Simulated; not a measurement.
# TiBrO: parallel and opposed starts

Does TiBrO prefer parallel or opposed moments?

Method: PBEsol with U = 3 eV on Ti d; plane-wave spin-polarised DFT, collinear, default PAW files, self-consistent single point.

## Step 1: Set-up

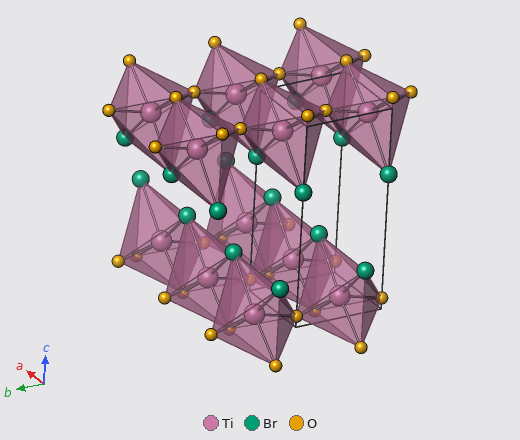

Start, viewed from a free direction; titanium pink, bromine teal, oxygen orange. 2×2×1 cells are drawn. Some periodic images of atoms are drawn too.

## Step 2: Order 1, typed as ferro ++

A self-consistent run from these starting moments shows which magnetic state they lead to.

All moments start parallel, the simplest order.

Input file input.yaml:

```yaml
crystal:
  lattice:
    - [3.487, 0.0, 0.0]
    - [0.0, 3.787, 0.0]
    - [0.0, 0.0, 8.529]
  atoms:
    - { symbol: Ti, position: [0.0, 0.5, 0.1108], spin: 1.0 }
    - { symbol: Ti, position: [0.5, 0.0, 0.8892], spin: 1.0 }
    - { symbol: Br, position: [0.5, 0.5, 0.328] }
    - { symbol: Br, position: [0.0, 0.0, 0.672] }
    - { symbol: O, position: [0.5, 0.5, 0.945] }
    - { symbol: O, position: [0.0, 0.0, 0.055] }
magnetization:
  spin_polarized: true
kpoints:
  mp_grid: { grid: [10, 8, 4] }
hamiltonian:
  xc: pbesol
  hubbard:
    sites: [{ species: Ti, l: d, u_eff: 3.0 }]
    projectors: ortho-atomic
scf:
  occupations: { method: fermi_dirac, width: 0.02 }
checkpoint:
  write: ground.run
  compress: false
  write_wavefunctions: false
  write_every: 100000
output:
  write_density: true
  write_potential: true
  elf: true
  volumetric_format: npy
```

Launch:

```console
$ dft run input.yaml --threads 4 --pin off --max-ram 15360MiB --backend cpu --events-out ev --progress --plain --runs-dir out
```

Numbers of over 12 decimals in the logs are rounded to 6 here.

The log of the run:

```text
Engine: dft, aarch64-unknown-linux-gnu
Pseudopotentials: kind: paw
Pseudopotential: Ti, paw, valence charge 12, recommended cutoff 420 eV (normal), Ti.paw
Pseudopotential: Br, paw, valence charge 7, recommended cutoff 420 eV (normal), Br.paw
Pseudopotential: O, paw, valence charge 6, recommended cutoff 420 eV (normal), O.paw
Functional definition: PBEsol
  exchange = pbesol_x
  correlation = pbesol_c
Crystal: 6 atoms, lattice volume = 112.628 Å³
Basis set: ecut = 420 eV, 2215 PW (Γ)
Bands: 32, of which v1, the nominal top of the filled ones, is band 25 counted from 1 (24 counted from 0)
Symmetry: 8 space group operations
Space group: Pmmn (ITA 59), of the structure as read, at distance tolerance 4.8e-5 Å
Magnetic group: BNS 59.405 (UNI 503), of the structure as read, at distance tolerance 4.8e-5 Å
k-points: 90 of 320
Non-local potential: Ti, projectors of the file, l = 0: 3, l = 1: 2, l = 2: 3, l = 3: 1
Non-local potential: Br, projectors of the file, l = 0: 2, l = 1: 2, l = 2: 2
Non-local potential: O, projectors of the file, l = 0: 2, l = 1: 2, l = 2: 1
PAW form: soft (Blöchl's): semilocal exchange-correlation on the pseudo side does not see the compensation charge
PAW frozen core: Ti, regenerated for the run's functional, and the local potential with it (the file was generated under x = pbe(κ = 0.804, μ = 0.219515), c = pbe(β = 0.066725))
PAW frozen core: Br, regenerated for the run's functional, and the local potential with it (the file was generated under x = pbe(κ = 0.804, μ = 0.219515), c = pbe(β = 0.066725))
PAW frozen core: O, regenerated for the run's functional, and the local potential with it (the file was generated under x = pbe(κ = 0.804, μ = 0.219515), c = pbe(β = 0.066725))
PAW one-centre angular grid: Ti, 590 points (default); XC on 64 Gauss nodes
PAW one-centre angular grid: Br, 110 points (default); XC on 64 Gauss nodes
PAW one-centre angular grid: O, 110 points (default); XC on 64 Gauss nodes
Initial density: superposition of atomic densities (chi_scale 0.1, normalization cell, long waves kept (reshape's long-wave potential 0.10 eV rms))
Starting moments: Σ|m| = 2 μB on 2 of 6 sites
Initial wavefunctions: pseudopotential atomic-orbital guess
Functional: x = pbesol(κ = 0.804, μ = 0.123457), c = pbesol(β = 0.046)
SCF iter   1: F=—  HF=-11544.989244 eV  |F-HF|=—  |Δ(HF+E_count)|=         —  Δρ=2.54e-2 (↑2.54e-2 ↓2.15e-2)  dr2=3.64e0  dr2_m=1.26e-1  M=2.000 μB ∫|m|=2.460 μB  β_m=1.00  ethr=3.10e-3  ⟨swp⟩=6.9  Hψ=26215  notcnv=0
preconditioner: auto → Kerker (q_TF=auto, 2.383 Å⁻¹)  [metal: Δε(μ)=0.004 eV  Ē_g=8.653 eV  σ=0.020 eV  W_gap=0.05  n_scr=26 (ndim 8)  ℏωp=20.4 eV  f_vac=0.030  D(μ)=5.20/eV (n_scr^D=54)]
spin=Collinear: Kerker preconditioning applied to the charge; magnetization (m = ρ↑ − ρ↓) channel mixes plain (no charge-response kernel on spin).
SCF iter   2: F=—  HF=-11545.172352 eV  |F-HF|=—  |Δ(HF+E_count)|=   1.83e-1  Δρ=2.15e-2 (↑2.15e-2 ↓1.31e-2)  dr2=1.95e0  dr2_m=5.17e-2  M=2.000 μB ∫|m|=2.514 μB  β_m=1.00  ethr=3.10e-3  ⟨swp⟩=2.0  Hψ=8160  notcnv=0  defer=211
SCF iter   3: F=—  HF=-11545.321599 eV  |F-HF|=—  |Δ(HF+E_count)|=   1.49e-1  Δρ=1.09e-2 (↑1.09e-2 ↓5.58e-3)  dr2=4.25e-1  dr2_m=1.50e-2  M=2.000 μB ∫|m|=2.409 μB  β_m=0.30  ethr=3.10e-3  ⟨swp⟩=2.3  Hψ=8686  notcnv=0  defer=207
SCF iter   4: F=—  HF=-11545.583584 eV  |F-HF|=—  |Δ(HF+E_count)|=   2.62e-1  Δρ=9.17e-3 (↑9.17e-3 ↓3.37e-3)  dr2=1.45e-1  dr2_m=2.69e-2  M=2.000 μB ∫|m|=2.383 μB  β_m=0.30  ethr=8.50e-4  ⟨swp⟩=2.2  Hψ=8476  notcnv=0  defer=347
SCF iter   5: F=—  HF=-11545.818129 eV  |F-HF|=—  |Δ(HF+E_count)|=   2.35e-1  Δρ=5.84e-3 (↑5.84e-3 ↓4.61e-3)  dr2=4.39e-2  dr2_m=2.03e-2  M=2.000 μB ∫|m|=2.333 μB  β_m=0.30  ethr=2.90e-4  ⟨swp⟩=2.7  Hψ=9266  notcnv=0  defer=349
SCF iter   6: F=—  HF=-11545.969260 eV  |F-HF|=—  |Δ(HF+E_count)|=   1.51e-1  Δρ=4.23e-3 (↑3.27e-3 ↓4.23e-3)  dr2=1.67e-2  dr2_m=1.19e-2  M=2.000 μB ∫|m|=2.301 μB  β_m=0.30  ethr=8.79e-5  ⟨swp⟩=2.5  Hψ=9876  notcnv=0  defer=414
SCF iter   7: F=—  HF=-11546.050526 eV  |F-HF|=—  |Δ(HF+E_count)|=   8.13e-2  Δρ=3.72e-3 (↑1.99e-3 ↓3.72e-3)  dr2=6.61e-3  dr2_m=7.21e-3  M=2.000 μB ∫|m|=2.272 μB  β_m=0.30  ethr=3.34e-5  ⟨swp⟩=2.2  Hψ=8238  notcnv=0  defer=414
SCF iter   8: F=—  HF=-11546.093987 eV  |F-HF|=—  |Δ(HF+E_count)|=   4.35e-2  Δρ=2.40e-3 (↑2.02e-3 ↓2.40e-3)  dr2=2.00e-3  dr2_m=4.75e-3  M=2.000 μB ∫|m|=2.248 μB  β_m=0.30  ethr=1.32e-5  ⟨swp⟩=2.7  Hψ=10470  notcnv=0  defer=426
SCF iter   9: F=—  HF=-11546.116373 eV  |F-HF|=—  |Δ(HF+E_count)|=   2.24e-2  Δρ=1.72e-3 (↑1.71e-3 ↓1.72e-3)  dr2=4.50e-4  dr2_m=2.99e-3  M=2.000 μB ∫|m|=2.231 μB  β_m=0.30  ethr=3.99e-6  ⟨swp⟩=2.0  Hψ=10083  notcnv=0  defer=442
SCF iter  10: F=—  HF=-11546.128055 eV  |F-HF|=—  |Δ(HF+E_count)|=   1.17e-2  Δρ=1.50e-3 (↑1.50e-3 ↓1.25e-3)  dr2=1.46e-4  dr2_m=1.91e-3  M=2.000 μB ∫|m|=2.217 μB  β_m=0.30  ethr=8.99e-7  ⟨swp⟩=2.1  Hψ=10663  notcnv=0  defer=444
[...]
spin-set hold released at iteration 12 (site moments contracting): the magnetisation degrees of freedom join the quasi-Newton model from the next iteration; the mixer history was flushed
[...]
SCF 1 converged in 21 iterations: F = -11546.141492 eV  dr2 = 3.65e-8
  greatest PAW one-centre occupation: 0.999 electrons in one spin orbital (limit 2), on the Ti atom at site 1 (counted from 0), in its partial waves of l = 0
Symmetry: 4 space group operations
k-points: 90 of 320 (time reversal used)
Initial density: read from a saved state, or passed on in memory by an earlier SCF of this step, an earlier step, the calling program or the single point that the run made first
Starting moments: Σ|m| = 2 μB on 2 of 6 sites; this step starts from the density that it was given
Initial wavefunctions: those read from a saved state, or passed on in memory by an earlier step or the calling program
iter 1 solved again at ethr=7.31e-11 eV; its pass at ethr=2.00e-6 eV (dr2=3.65e-8 eV) is discarded
SCF iter   1: F=—  HF=-11546.141492 eV  |F-HF|=—  |Δ(HF+E_count)|=         —  Δρ=1.41e-6 (↑1.41e-6 ↓1.17e-6)  dr2=3.65e-8  dr2_m=3.79e-11  M=2.000 μB ∫|m|=2.162 μB  ethr=7.31e-11  ⟨swp⟩=1.0  Hψ=31844  notcnv=0
preconditioner: auto → Resta (q_TF=auto, 2.383 Å⁻¹)  ε∞=5.5  [insulator: Δε(μ)=1.525 eV  Ē_g=9.591 eV  σ=0.020 eV  W_gap=1.00  n_scr=26 (ndim 8)  ℏωp=20.4 eV  f_vac=0.062  D(μ)=0.00/eV (n_scr^D=0)  ε∞_Penn≈5.5]
spin=Collinear: Resta preconditioning applied to the charge; magnetization (m = ρ↑ − ρ↓) channel mixes plain (no charge-response kernel on spin).
SCF iter   2: F=—  HF=-11546.141495 eV  |F-HF|=—  |Δ(HF+E_count)|=   2.60e-6  Δρ=4.72e-5 (↑4.72e-5 ↓3.26e-5)  dr2=1.66e-5  dr2_m=1.31e-7  M=2.000 μB ∫|m|=2.162 μB  ethr=2.00e-6  ⟨swp⟩=1.0  Hψ=20722  notcnv=0
SCF iter   3: F=—  HF=-11546.141492 eV  |F-HF|=—  |Δ(HF+E_count)|=   2.74e-6  Δρ=5.58e-6 (↑4.55e-6 ↓5.58e-6)  dr2=2.22e-7  dr2_m=4.70e-9  M=2.000 μB ∫|m|=2.162 μB  ethr=3.64e-8  ⟨swp⟩=1.0  Hψ=12240  notcnv=0
SCF iter   4: F=-11546.141492 eV  HF=-11546.141492 eV  |F-HF|=1.12e-9  |Δ(HF+E_count)|=   1.28e-7  Δρ=4.29e-7 (↑4.00e-7 ↓4.29e-7)  dr2=1.22e-9  dr2_m=4.76e-12  M=2.000 μB ∫|m|=2.162 μB  ethr=2.00e-10  ⟨swp⟩=1.0  Hψ=12240  notcnv=0
an SCF along what the orbitals of the run's state read of its open shells (or to have them read: on a GPU, or by another smearing), with 4 of the crystal's symmetry operations given up, reached no lower state that the run goes on to. This is no proof of a minimum
k-points: 126 of 320
iter 1 solved again at ethr=7.31e-11 eV; its pass at ethr=2.00e-6 eV (dr2=3.65e-8 eV) is discarded
SCF iter   1: F=—  HF=-11546.141492 eV  |F-HF|=—  |Δ(HF+E_count)|=         —  Δρ=1.41e-6 (↑1.41e-6 ↓1.17e-6)  dr2=3.65e-8  dr2_m=3.79e-11  M=2.000 μB ∫|m|=2.162 μB  ethr=7.31e-11  ⟨swp⟩=1.0  Hψ=44772  notcnv=0
spin=Collinear: Resta preconditioning applied to the charge; magnetization (m = ρ↑ − ρ↓) channel mixes plain (no charge-response kernel on spin).
SCF iter   2: F=—  HF=-11546.141495 eV  |F-HF|=—  |Δ(HF+E_count)|=   2.36e-6  Δρ=4.21e-5 (↑4.21e-5 ↓2.69e-5)  dr2=1.50e-5  dr2_m=1.29e-7  M=2.000 μB ∫|m|=2.162 μB  ethr=2.00e-6  ⟨swp⟩=1.0  Hψ=29092  notcnv=0
SCF iter   3: F=—  HF=-11546.141492 eV  |F-HF|=—  |Δ(HF+E_count)|=   2.48e-6  Δρ=5.15e-6 (↑3.99e-6 ↓5.15e-6)  dr2=1.99e-7  dr2_m=4.53e-9  M=2.000 μB ∫|m|=2.162 μB  ethr=3.27e-8  ⟨swp⟩=1.0  Hψ=17136  notcnv=0
SCF iter   4: F=-11546.141492 eV  HF=-11546.141492 eV  |F-HF|=1.30e-9  |Δ(HF+E_count)|=   1.14e-7  Δρ=4.84e-7 (↑4.82e-7 ↓4.84e-7)  dr2=1.45e-9  dr2_m=8.98e-12  M=2.000 μB ∫|m|=2.162 μB  ethr=2.00e-10  ⟨swp⟩=1.0  Hψ=17136  notcnv=0
an SCF along what the orbitals of the run's state read of its open shells (or to have them read: on a GPU, or by another smearing), with 4 of the crystal's symmetry operations given up (126 k-points in place of 90), reached no lower state that the run goes on to. This is no proof of a minimum
SCF converged after 21 iterations
an eigenvalue changed by more than its tolerance at an iteration that met the thresholds in force, so the SCF went on 2 times, its first undamped step at iteration 20: the last check found none over its tolerance
Magnetization: 2.0000 μB (26.0000 up, 24.0000 down)
Absolute magnetization: 2.1481 μB (∫|ρ↑−ρ↓|, with the PAW one-centre terms)
Spin contamination: 0.0077 ħ² per cell (⟨S²⟩ above its minimum at these occupations)
Per-site moments (μB) at R_I (Å): [(0.683589, 0.805362), (0.683589, 0.805362), (-0.00769932, 1.049368), (-0.00769932, 1.049368), (-0.018663, 0.805362), (-0.018663, 0.805362)]
Free energy (F): -11546.141492 eV
Harris-Foulkes:  -11546.141492 eV  (|F-HF|=3.45e-8)
Internal energy: -11546.141492 eV  (E = F + TS)
E sigma→0 (E₀):  -11546.141492 eV
Fermi energy:    7.267309 eV
--- Per-component energies (eV) ---
  E_band       = -522.326470
  E_kinetic    = 1160.468652
  E_local      = -5780.731082  (includes V_loc(G=0)·N_el)
  E_nonlocal   = 255.855426
  E_hartree    = 2456.975776
  E_xc         = -862.871733
  E_vxc        = -638.527405  (∫ρ·V_xc dr)
  E_hubbard    = 3.520476  (on-site DFT+U / exact-exchange correction)
  E_vhub       = -0.203531  (the Hubbard potential's part of the band-sum identity)
  E_paw        = -6754.439052  (= ΣΔE_a)
  E_vpaw       = -433.130620  (= ΣTr[D̂ρ^β])
  E_aug_tail   = 0.005245  (compensation charges beyond the density's cutoff)
  E_ewald      = -2025.459087
  E_core_change = 0.533885  (= ΣΔE_core)
  E_smearing   = -0.000000  (= −TS)
  E_closure    = 0.000000  (closes the sum)
  Σ components = -11546.141492   (vs F -11546.141492, Δ=0.00e0)
--- Band table (eV; the first three rows and the last of 180) ---
  k-point 0 ↑: bands = [... 21 lower, 4.7399, 5.0238, 5.0657, 5.6842, 5.7829, 8.0248, 8.9726, 9.5837, ... 3 higher]
  k-point 1 ↑: bands = [... 21 lower, 4.7322, 5.0048, 5.0334, 5.7104, 5.7913, 8.0249, 8.9725, 9.5404, ... 3 higher]
  k-point 2 ↑: bands = [... 21 lower, 4.7689, 4.9000, 5.0425, 5.7273, 5.8006, 8.0249, 8.9725, 9.5101, ... 3 higher]
  k-point 89 ↓: bands = [... 21 lower, 3.7949, 4.1427, 4.1427, 9.2717, 9.2717, 9.8958, 9.8958, 10.7585, ... 3 higher]
Occupation matrices written to <dir>
```

It took 2 min on 4 threads of Arm Neoverse V1, shared host; peak memory 2.2 GiB.

In the SCF lines HF is the Harris–Foulkes energy and dr2 the Hartree energy of the density residual, in eV; the loop may stop once dr2 is under the threshold and the program's other checks hold. Hψ counts applications of the Hamiltonian.

Site moment by atom:

| atom | site moment (μB) |
| --- | --- |
| Ti1 | 0.684 |
| Ti2 | 0.684 |
| Br3 | -0.008 |
| Br4 | -0.008 |
| O5 | -0.019 |
| O6 | -0.019 |

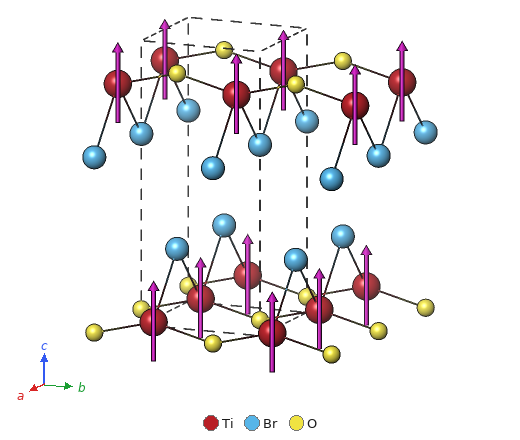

Site moment as arrows, the longest 0.684 μB. Up and down stand for the sign. Arrows give size and sign along the axis of quantisation, drawn up and down the page. 2×2×1 cells are drawn. Some periodic images of atoms are drawn too.

The run ends ferromagnetic, with moments up to 0.684 μB.

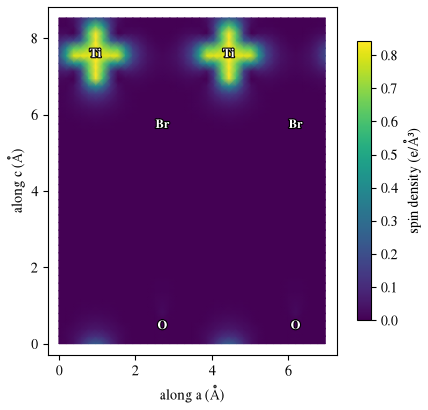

Spin density in the ac plane at fractional y = 0.000, with atoms of Ti and Br and O within 0.2 Å of it. The map starts off the cell's origin, so that atoms lie inside it.

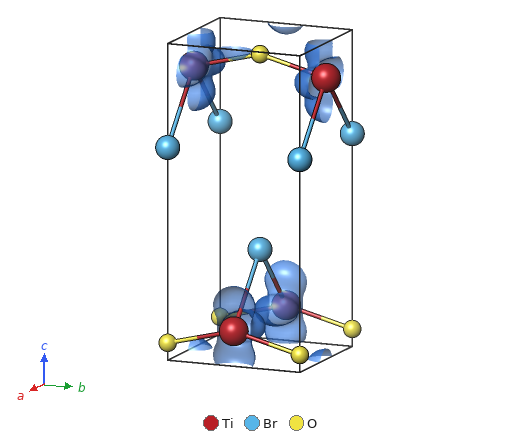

Surface of spin density = 0.086 e/Å³, which holds about 70 % of the integral of its size.

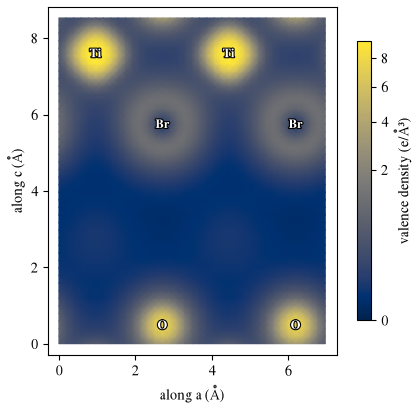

Valence density in the ac plane at fractional y = 0.000, with atoms of Ti and Br and O within 0.2 Å of it. It is the smooth field of the valence electrons, not physical close to the nuclei. The map starts off the cell's origin, so that atoms lie inside it. The colour scale is stretched toward low values.

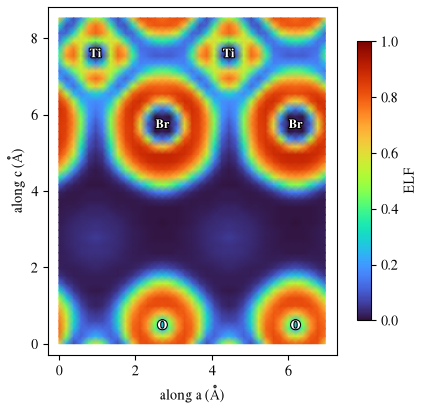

ELF in the ac plane at fractional y = 0.000, with atoms of Ti and Br and O within 0.2 Å of it. It is the smooth field of the valence electrons, not physical close to the nuclei. The map starts off the cell's origin, so that atoms lie inside it.

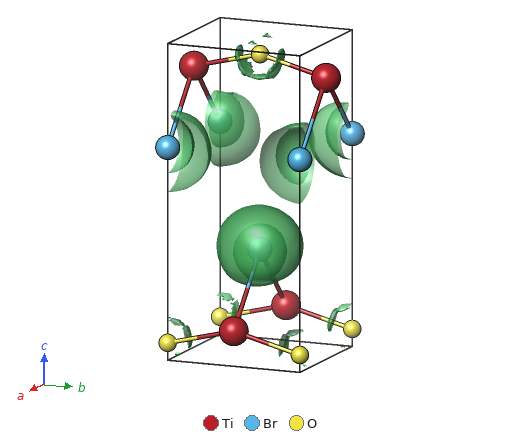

Surface of ELF = 0.83.

## Step 3: Order 2, typed as antiferro +−

Now an order with opposed moments, at the same cutoff and smearing.

The shells start from the occupation matrices of the lowest run so far, in the hope that the orders share one orbital state.

Input file input.yaml:

```yaml
crystal:
  lattice:
    - [3.487, 0.0, 0.0]
    - [0.0, 3.787, 0.0]
    - [0.0, 0.0, 8.529]
  atoms:
    - { symbol: Ti, position: [0.0, 0.5, 0.1108], spin: 1.0 }
    - { symbol: Ti, position: [0.5, 0.0, 0.8892], spin: -1.0 }
    - { symbol: Br, position: [0.5, 0.5, 0.328] }
    - { symbol: Br, position: [0.0, 0.0, 0.672] }
    - { symbol: O, position: [0.5, 0.5, 0.945] }
    - { symbol: O, position: [0.0, 0.0, 0.055] }
magnetization:
  spin_polarized: true
kpoints:
  mp_grid: { grid: [10, 8, 4] }
hamiltonian:
  xc: pbesol
  hubbard:
    occupation_matrices:
      a0_more:
        matrix:
          - [0.8383, 0.0, 0.0, -0.2963, 0.0]
          - [0.0, 0.2157, 0.0, 0.0, 0.0]
          - [0.0, 0.0, 0.1357, 0.0, 0.0]
          - [-0.2963, 0.0, 0.0, 0.4087, 0.0]
          - [0.0, 0.0, 0.0, 0.0, 0.1151]
      a0_less:
        matrix:
          - [0.095, 0.0, 0.0, 0.0684, 0.0]
          - [0.0, 0.1967, 0.0, 0.0, 0.0]
          - [0.0, 0.0, 0.1156, 0.0, 0.0]
          - [0.0684, 0.0, 0.0, 0.1922, 0.0]
          - [0.0, 0.0, 0.0, 0.0, 0.1017]
      a1_more:
        matrix:
          - [0.8383, 0.0, 0.0, -0.2963, 0.0]
          - [0.0, 0.2157, 0.0, 0.0, 0.0]
          - [0.0, 0.0, 0.1357, 0.0, 0.0]
          - [-0.2963, 0.0, 0.0, 0.4087, 0.0]
          - [0.0, 0.0, 0.0, 0.0, 0.1151]
      a1_less:
        matrix:
          - [0.095, 0.0, 0.0, 0.0684, 0.0]
          - [0.0, 0.1967, 0.0, 0.0, 0.0]
          - [0.0, 0.0, 0.1156, 0.0, 0.0]
          - [0.0684, 0.0, 0.0, 0.1922, 0.0]
          - [0.0, 0.0, 0.0, 0.0, 0.1017]
    sites:
      - { site: 0, l: d, u_eff: 3.0, starting_ns: [{ spin: up, occupation_matrix: a0_more }, { spin: down, occupation_matrix: a0_less }] }
      - { site: 1, l: d, u_eff: 3.0, starting_ns: [{ spin: up, occupation_matrix: a1_less }, { spin: down, occupation_matrix: a1_more }] }
    projectors: ortho-atomic
scf:
  occupations: { method: fermi_dirac, width: 0.02 }
  lower_state_search: "off"
checkpoint:
  write: ground.run
  compress: false
  write_wavefunctions: false
  write_every: 100000
```

The log of the run:

```text
[...]
Crystal: 6 atoms, lattice volume = 112.628 Å³
Basis set: ecut = 420 eV, 2215 PW (Γ)
Bands: 32, of which v1, the nominal top of the filled ones, is band 25 counted from 1 (24 counted from 0)
Symmetry: 4 space group operations
[...]
k-points: 90 of 320 (time reversal used)
[...]
Starting moments: Σ|m| = 2 μB on 2 of 6 sites
Starting magnetic order: antiferromagnet; an inversion exchanges its spin sublattices: spin-degenerate at every k-point
[...]
SCF iter   1: F=—  HF=-11546.291425 eV  |F-HF|=—  |Δ(HF+E_count)|=         —  Δρ=3.32e-2 (↑3.32e-2 ↓3.32e-2)  dr2=3.85e0  dr2_m=4.29e-1  M=0.000 μB ∫|m|=2.203 μB  β_m=1.00  ethr=3.10e-3  ⟨swp⟩=6.9  Hψ=26446  notcnv=0
[...]
SCF iter  14: F=-11546.138587 eV  HF=-11546.138587 eV  |F-HF|=7.97e-10  |Δ(HF+E_count)|=   2.18e-8  Δρ=4.51e-7 (↑3.89e-7 ↓4.51e-7)  dr2=7.55e-10  dr2_m=8.80e-11  M=0.000 μB ∫|m|=2.139 μB  ethr=4.06e-11  ⟨swp⟩=1.0  Hψ=14292  notcnv=0
SCF 1 converged in 14 iterations: F = -11546.138587 eV  dr2 = 7.55e-10
[...]
SCF converged after 14 iterations
[...]
Magnetization: 0.0000 μB (25.0000 up, 25.0000 down)
Absolute magnetization: 2.1217 μB (∫|ρ↑−ρ↓|, with the PAW one-centre terms)
[...]
Per-site moments (μB) at R_I (Å): [(0.678509, 0.805362), (-0.678510, 0.805362), (-0.00656559, 1.049368), (0.00656564, 1.049368), (0.029926, 0.805362), (-0.029926, 0.805362)]
Free energy (F): -11546.138587 eV
[...]
Internal energy: -11546.138587 eV  (E = F + TS)
E sigma→0 (E₀):  -11546.138587 eV
Fermi energy:    7.331972 eV
[...]
--- Specified on-site occupations, and those of the state reported ---
  electrons in the specified blocks: 4.8294 specified, 4.8272 found
  site 0 (l=d) ↑: largest change of an orbital's occupation 0.0054; electrons 1.7135 specified, 1.7080 found; spectral distance 0.0056
  site 1 (l=d) ↓: largest change of an orbital's occupation 0.0054; electrons 1.7135 specified, 1.7080 found; spectral distance 0.0056
[...]
Occupation matrices written to <dir>
```

It took 27 s on 4 threads; peak memory 0.85 GiB.

Site moment by atom:

| atom | site moment (μB) |
| --- | --- |
| Ti1 | 0.679 |
| Ti2 | -0.679 |
| Br3 | -0.007 |
| Br4 | 0.007 |
| O5 | 0.030 |
| O6 | -0.030 |

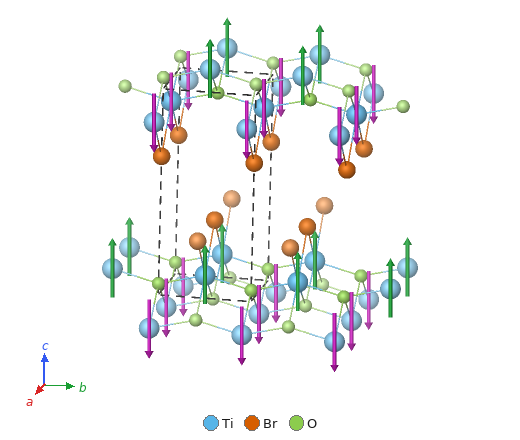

Site moment as arrows, the longest 0.679 μB. Up and down stand for the sign. Arrows give size and sign along the axis of quantisation, drawn up and down the page. The two directions have two colours. 1×2×1 cells are drawn. Some periodic images of atoms are drawn too.

The run ends antiferromagnetic, with moments up to 0.679 μB, 0.484 meV an atom above the first run in free energy.

[end of part 1 of 2]

[Logs and program files are shortened in this print: banners, set-up blocks, solver, clock and traceback lines can be left out without a mark of their own.]

[Logs are printed without paths, hosts, clocks, repeated set-up lines and the standing remarks that a program may print on its own settings, such as how far it seeks lower states.]

[Hosts, paths, dates, database ids (printed as entryN), source tags and the programs' standing remarks are cut or masked in the printed files.]

[Where a cell is said to come from a database of computed structures, the database is the Materials Project.]
